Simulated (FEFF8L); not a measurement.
# Fine structure above the Fe K edge of FePt₃

Isoferroplatinum (FePt₃) in the cubic space group Pm3̄m; a = 3.864 Å. The EXAFS of the Fe atoms was computed with FEFF from the structure: scattering paths within 5.7 Å, amplitude factor 1. Left: the oscillations, weighted by k². Right: the size of their Fourier transform over k from 3 to 14.5 1/Å. Ticks at the foot mark the neighbours' distances.

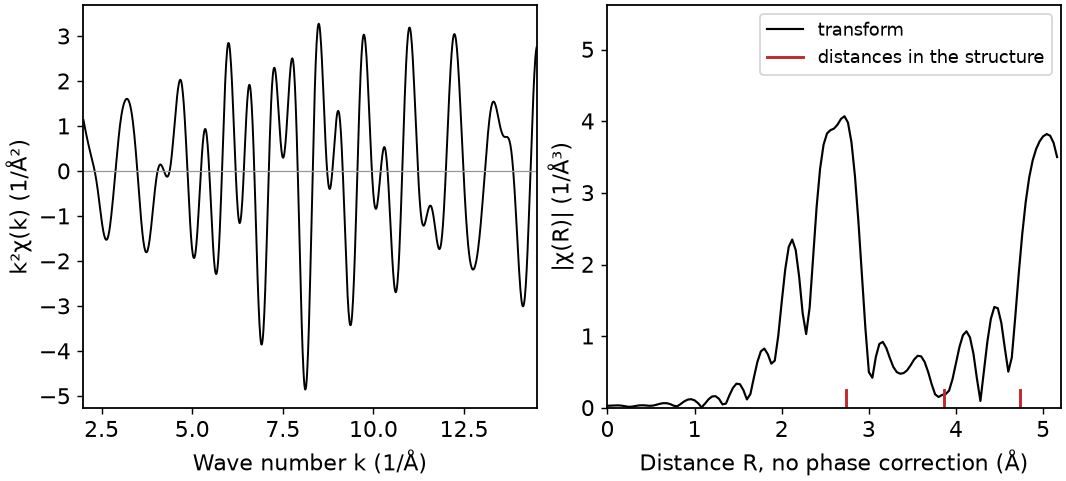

The nearest neighbours are 12 Pt at 2.73 Å, six Fe at 3.86 Å and 24 Pt at 4.73 Å. The transform's peaks needn't stand at these distances: no phase correction is made, shells interfere, scattering over several neighbours adds peaks of its own, and a heavy neighbour alone can give two peaks. The highest peak lies at 2.71 Å. The damping is that of 20 K in a Debye model with an assumed Debye temperature of 190 K. As all pairs share one Debye temperature, stiff bonds come out too soft and soft ones too stiff.

Run time: 15 s on 1 thread of Arm Neoverse V2, shared host (FEFF8L, EXAFS paths, FePt3, core hole full).
